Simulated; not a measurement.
# Absorption coefficient of CaS

Oldhamite (CaS), space group Fm3̄m (No. 225); a = 5.634 Å. The program computed the response with PBEsol, from independent transitions between the bands, on a mesh of 10 × 10 × 10 k-points with the bands interpolated in between, with Gaussian lines of 0.17 eV full width. The curve follows from the dielectric function.

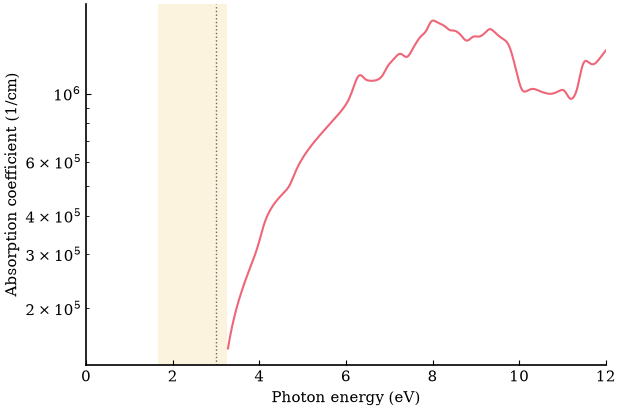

The dotted line marks the smallest vertical gap, 3.00 eV. The absorption curve is drawn from 3.3 eV on, since nearer the gap the width of the lines shapes it. At 4.5 eV the coefficient is 470000 per cm, so the intensity falls to 1/e within 21.5 nm. Visible light is shaded.

The attraction between electron and hole is left out; it would move strength to lower energies. Local fields are left out too. The smallest gap of all, 2.16 eV, is indirect; the weak absorption that sets in there needs phonons and is missing here. PBEsol as a rule gives too small gaps, so direct absorption probably starts at a higher energy in the real crystal.

Run time: 5.7 s on 4 threads of Arm Neoverse V1, shared host (SCF, optical response and bands, PBEsol, CaS, 2 atoms, k-mesh 7×7×7, cutoff 420 eV, dense mesh 10×10×10).
